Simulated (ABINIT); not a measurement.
# Li2HN (R3m): G0W0 with ABINIT, start to end

How does a plane-wave GW calculation on Li2HN (R3m) run from the first input to the gap?

Main program and level: ABINIT 10.8.3; PBEsol and many-body steps on it, plane waves.

### Step 1. The starting structure

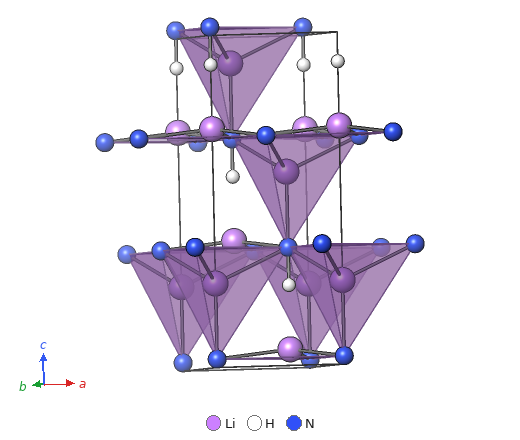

The cell as given, from a free direction (lithium purple, hydrogen white, nitrogen blue). This picture shows the conventional cell, with its axes. Bonds to atoms that aren't drawn are left out. Some periodic images of atoms are drawn too.

The cell and positions are those that the Materials Project relaxed with its own functionals (PBE, PBE+U or r2SCAN), kept fixed.

### Step 2. Ground state

This step: ABINIT 10.8.3; DFT, PBEsol, plane waves, norm-conserving pseudopotentials.

The ground-state density comes first.

File run.abi:

```
acell 3*1.0 Angstrom
rprim 
  1.801550854310 1.040125870694 3.032341226900
  -1.801550854310 1.040125870694 3.032341226900
  0.000000000000 -2.080251741389 3.032341226900
ntypat 3
znucl 3 1 7
natom 4
typat 1 1 2 3
xred 
  0.282210000000 0.282210000000 0.282210000000
  0.747246000000 0.747246000000 0.747246000000
  0.088517000000 0.088517000000 0.088517000000
  0.975026000000 0.975026000000 0.975026000000
pp_dirpath "pseudos"
pseudos "Li.upf, H.upf, N.upf"
ecut 36
ngkpt 8 8 8
nshiftk 1
shiftk 0 0 0
kptopt 1
chksymbreak 0
nband 12
occopt 1
tolvrs 1e-10
nstep 60
prtwf 0
optforces 0
optstress 0
indata_prefix "in"
outdata_prefix "out"
tmpdata_prefix "tmp"
```

Command:

```bash
$ OMP_NUM_THREADS=1 mpirun -n 4 abinit run.abi > log
```

Numbers of over 12 decimals in the logs are rounded to 6 here.

The log of the run:

```text
.Version 10.8.3 of ABINIT. v10.8.2 released Aug 2026.

 Symmetries : space group R3 m (#160); Bravais hR (rhombohedral)
================================================================================
 Values of the parameters that define the memory need of the present run
     intxc =       0    ionmov =       0      iscf =       7    lmnmax =       4
     lnmax =       4     mgfft =      40  mpssoang =       2    mqgrid =    3001
     natom =       4  nloc_mem =       1    nspden =       1   nspinor =       1
    nsppol =       1      nsym =       6    n1xccc =    2501    ntypat =       3
    occopt =       1   xclevel =       2
-    mband =          12        mffmem =           1         mkmem =          17
       mpw =        2393          nfft =       64000          nkpt =          65
================================================================================
  Rough estimation (10% accuracy) of disk space for files :
================================================================================

--------------------------------------------------------------------------------
------------- Echo of variables that govern the present computation ------------
--------------------------------------------------------------------------------
 -outvars: echo values of preprocessed input variables --------
            acell      1.8897261259E+00  1.8897261259E+00  1.8897261259E+00 Bohr

      chksymbreak           0
             ecut      3.60000000E+01 Hartree
-          fftalg         312

              ixc     -116133
              kpt      0.00000000E+00  0.00000000E+00  0.00000000E+00
                       1.25000000E-01  0.00000000E+00  0.00000000E+00
                       2.50000000E-01  0.00000000E+00  0.00000000E+00
                       3.75000000E-01  0.00000000E+00  0.00000000E+00
                       5.00000000E-01  0.00000000E+00  0.00000000E+00
                       1.25000000E-01  1.25000000E-01  0.00000000E+00
                       2.50000000E-01  1.25000000E-01  0.00000000E+00
                       3.75000000E-01  1.25000000E-01  0.00000000E+00
                       5.00000000E-01  1.25000000E-01  0.00000000E+00
   [... 39 further rows ...]
                       5.00000000E-01  2.50000000E-01  2.50000000E-01
                      -3.75000000E-01  2.50000000E-01  2.50000000E-01
                       outvar_i_n : Printing only first  50 k-points.
         kptrlatt        8    0    0      0    8    0      0    0    8
          kptrlen      5.44710035E+01
P           mkmem          17
            natom           4
            nband          12
            ngfft          40      40      40
             nkpt          65
            nstep          60
             nsym           6
           ntypat           3
              occ      2.000000  2.000000  2.000000  2.000000  2.000000  2.000000
                       0.000000  0.000000  0.000000  0.000000  0.000000  0.000000
        optforces           0
        optstress           0
            prtwf           0
            rprim      1.8015508543E+00  1.0401258707E+00  3.0323412269E+00
[...]
spgroup         160

           tolvrs      1.00000000E-10

             xred      2.8221000000E-01  2.8221000000E-01  2.8221000000E-01
[...]
znucl        3.00000    1.00000    7.00000

================================================================================

 chkinp: Checking input parameters for consistency.

================================================================================
== DATASET  1 ==================================================================
-   mpi_nproc: 4, omp_nthreads: 1 (-1 if OMP is not activated)

--- !DatasetInfo
iteration_state: {dtset: 1, }
dimensions: {natom: 4, nkpt: 65, mband: 12, nsppol: 1, nspinor: 1, nspden: 1, mpw: 2393, }
cutoff_energies: {ecut:  36.0, pawecutdg:  -1.0, }
electrons: {nelect:   1.20000000E+01, charge:   0.00000000E+00, occopt:   1.00000000E+00, tsmear:   1.00000000E-02, }

 Real(R)+Recip(G) space primitive vectors, cartesian coordinates (Bohr,Bohr^-1):
 R(1)=  3.4044377  1.9655530  5.7302944  G(1)=  0.1468671  0.0847938  0.0581704
 R(2)= -3.4044377  1.9655530  5.7302944  G(2)= -0.1468671  0.0847938  0.0581704
 R(3)=  0.0000000 -3.9311061  5.7302944  G(3)=  0.0000000 -0.1695876  0.0581704
 Unit cell volume ucvol=  2.3006913E+02 bohr^3
 Angles (23,13,12)=  5.86694919E+01  5.86694919E+01  5.86694919E+01 degrees

 getcut: wavevector=  0.0000  0.0000  0.0000  ngfft=  40  40  40
         ecut(hartree)=     36.000   => boxcut(ratio)=   2.13203

--- Pseudopotential description ------------------------------------------------
- Li Generated using ONCVPSP code by D. R. Hamann
-  3.00000   3.00000  180301                  znucl, zion, pspdat
12 -116133 1 -1 1944                          pspcod,pspxc,lmax,lloc,mmax
     nproj     2     2
  pspatm : epsatm=    2.60875052
         --- l  ekb(1:nproj) -->
[...]
pspatm: atomic psp has been read  and splines computed

- H Generated using ONCVPSP code by D. R. Hamann
-  1.00000   1.00000  180301                  znucl, zion, pspdat
12 -116133 1 -1 1180                          pspcod,pspxc,lmax,lloc,mmax
     nproj     2     1
  pspatm : epsatm=    0.35585368
         --- l  ekb(1:nproj) -->
[...]
1   -0.494138
 pspatm: atomic psp has been read  and splines computed

- N Generated using ONCVPSP code by D. R. Hamann
-  7.00000   5.00000  180301                  znucl, zion, pspdat
12 -116133 1 -1 1058                          pspcod,pspxc,lmax,lloc,mmax
     nproj     2     2
  pspatm : epsatm=    5.26508482
         --- l  ekb(1:nproj) -->
[...]
pspatm: atomic psp has been read  and splines computed

   1.30061274E+02                                ecore*ucvol(ha*bohr**3)
--------------------------------------------------------------------------------

_setup2: Arith. and geom. avg. npw (full set) are    2373.357    2373.347

================================================================================

--- !BeginCycle
iteration_state: {dtset: 1, }
solver: {iscf: 7, nstep: 60, nline: 4, wfoptalg: 0, }
tolerances: {tolvrs: 1.00E-10, }

     iter   Etot(hartree)      deltaE(h)  residm     vres2
 ETOT  1  -25.102022312155    -2.510E+01 5.500E-02 8.992E+02
 ETOT  2  -25.078403084592     2.362E-02 2.980E-03 9.647E+02
 ETOT  3  -25.284138175446    -2.057E-01 4.647E-03 1.137E+01
 ETOT  4  -25.285714979850    -1.577E-03 9.943E-04 9.226E-01
 ETOT  5  -25.285761726560    -4.675E-05 6.713E-04 8.695E-02
 ETOT  6  -25.285776781119    -1.505E-05 6.714E-04 4.955E-03
 ETOT  7  -25.285777146384    -3.653E-07 1.797E-04 6.186E-05
 ETOT  8  -25.285777150023    -3.639E-09 3.333E-04 5.290E-06
 ETOT  9  -25.285777150800    -7.769E-10 6.643E-05 3.814E-07
 ETOT 10  -25.285777150877    -7.678E-11 1.210E-04 1.396E-08
 ETOT 11  -25.285777150880    -2.782E-12 2.156E-05 4.983E-11

 At SCF step   11       vres2   =  4.98E-11 < tolvrs=  1.00E-10 =>converged.

--- !ResultsGS
iteration_state: {dtset: 1, }
comment   : Summary of ground state results
lattice_vectors:
- [  3.4044377,   1.9655530,   5.7302944, ]
- [ -3.4044377,   1.9655530,   5.7302944, ]
- [  0.0000000,  -3.9311061,   5.7302944, ]
lattice_lengths: [   6.94909,    6.94909,    6.94909, ]
lattice_angles: [ 58.669,  58.669,  58.669, ] # degrees, (23, 13, 12)
lattice_volume:   2.3006913E+02
convergence: {deltae: -2.782E-12, res2:  4.983E-11, residm:  2.156E-05, diffor:  0.000E+00, }
etotal    :  -2.52857772E+01
entropy   :   0.00000000E+00
fermie    :   4.93996043E-02
cartesian_stress_tensor: null
pressure_GPa: null
xred      :
- [  2.8221E-01,   2.8221E-01,   2.8221E-01, Li]
- [  7.4725E-01,   7.4725E-01,   7.4725E-01, Li]
- [  8.8517E-02,   8.8517E-02,   8.8517E-02,  H]
- [  9.7503E-01,   9.7503E-01,   9.7503E-01,  N]
cartesian_forces: null
force_length_stats: {min: null, max: null, mean: null, }

 Integrated electronic density in atomic spheres:
 ------------------------------------------------
 Atom  Sphere_radius  Integrated_density
[...]
4        2.00000          5.19233334
================================================================================

 ----iterations are completed or convergence reached----

 Mean square residual over all n,k,spin=   62.608E-09; max=  21.556E-06
 reduced coordinates (array xred) for    4 atoms
       0.282210000000      0.282210000000      0.282210000000
       0.747246000000      0.747246000000      0.747246000000
       0.088517000000      0.088517000000      0.088517000000
       0.975026000000      0.975026000000      0.975026000000
 rms dE/dt=  0.0000E+00; max dE/dt=  0.0000E+00; dE/dt below (all hartree)
    1       0.000000000000      0.000000000000      0.000000000000
    2       0.000000000000      0.000000000000      0.000000000000
    3       0.000000000000      0.000000000000      0.000000000000
    4       0.000000000000      0.000000000000      0.000000000000

 cartesian coordinates (angstrom) at end:
    1      0.000000    -2.8e-13     2.567271
    2     -0.000000    -7.5e-13     6.797715
    3      0.000000    -9e-14     0.805241
    4     -0.000000    -9.7e-13     8.869835
 length scales=  1.889726125908  1.889726125908  1.889726125908 bohr
              =  1.000000000000  1.000000000000  1.000000000000 angstroms
 prteigrs : about to open file out_EIG
 Fermi (or HOMO) energy (hartree) =   0.04940   Average Vxc (hartree)=  -0.33465
 Eigenvalues (hartree) for nkpt=  65  k points:
 kpt#   1, nband= 12, wtk=  0.00195, kpt=  0.0000  0.0000  0.0000 (reduced coord)
  -1.57185   -1.55320   -0.46942   -0.07302    0.04940    0.04940    0.13791    0.29872
   0.35912    0.35912    0.52063    0.58293
 prteigrs : prtvol=0 or 1, do not print more k-points.

--- !EnergyTerms
iteration_state     : {dtset: 1, }
comment             : Components of total free energy in Hartree
kinetic             :  1.80415172424516E+01
hartree             :  6.12271221190737E+00
xc                  : -6.69942451106669E+00
Ewald energy        : -1.37921341827783E+01
psp_core            :  5.65313891782687E-01
local_psp           : -1.93961025971915E+01
non_local_psp       : -1.01276592059849E+01
total_energy        : -2.52857771508797E+01
total_energy_eV     : -6.88061048582389E+02
band_energy         : -7.38486089976988E+00

== END DATASET(S) ==============================================================
================================================================================

 -outvars: echo values of variables after computation  --------
           etotal     -2.5285777151E+01
            nband          12
             nkpt          65
          spgroup         160
 [... the other variables as echoed above ...]

 Calculation completed.
```

Elapsed: 21 s, on 4 MPI ranks of Arm Neoverse V1, shared host; peak memory 0.33 GiB.

This step gave:

```
total energy               : -688.0610 eV
gap                        : 2.408 eV
k of the valence top       : 0, 0, 0
k of the conduction bottom : 0, 0, 0
least direct gap           : 2.408 eV
```

The gap is direct, at Γ.

[end of part 1 of 3]

[Paths, hosts, dates, memory and timing lines, banners, echoed tables and standing remarks are left out of the program output.]

[Logs are printed without paths, hosts, clocks, repeated set-up lines and the standing remarks that a program may print on its own settings, such as how far it seeks lower states.]

[Runs of the session that timed out or met a known fault of the program may be left out.]

[Hosts, paths, dates, database ids (printed as entryN), source tags and the programs' standing remarks are cut or masked in the printed files.]

[G0W0 gaps are taken among the corrected bands and points alone; a level outside them can change the order at an edge.]

[Where the unnamed code stands beside ABINIT at settings called matched, ABINIT's density can come from a denser mesh and the files from another edition; pairs whose starting gaps differed by over 0.03 eV were left out, so agreement reads better than it is.]
